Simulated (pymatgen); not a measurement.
# CaCd₂ with part of its Ca replaced by Mg

CaCd₂ in the orthorhombic space group Imma, a = 4.938 Å, b = 7.578 Å and c = 8.396 Å (computed by DFT). Kinematic patterns for Co Kα radiation (1.7903 Å), with 5 %, 10 % and 50 % of the Ca atoms replaced at random by Mg. Each pattern is scaled to its strongest line.

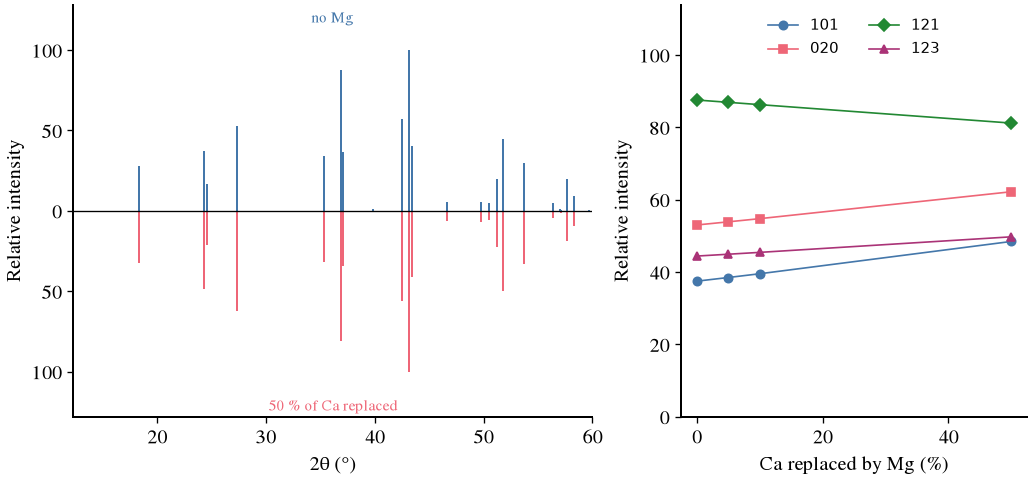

(101) at 24.28° changes most, from 37 % of the strongest line to 48 %. Mg has 12 electrons, Ca 20, so the site scatters X-rays less strongly, and lines in which it adds to or cancels the other atoms grow or fade. The cell was kept fixed, so the lines stay where they are; in a real solid solution the lattice constants would change too and shift them. The run says nothing on whether this crystal structure is the stable one.

Measured cost of the runs behind these results (pymatgen, X-ray powder pattern, CaCd2): 4 runs, 1.2 s each, on 1 thread of Arm Neoverse V2, shared host.
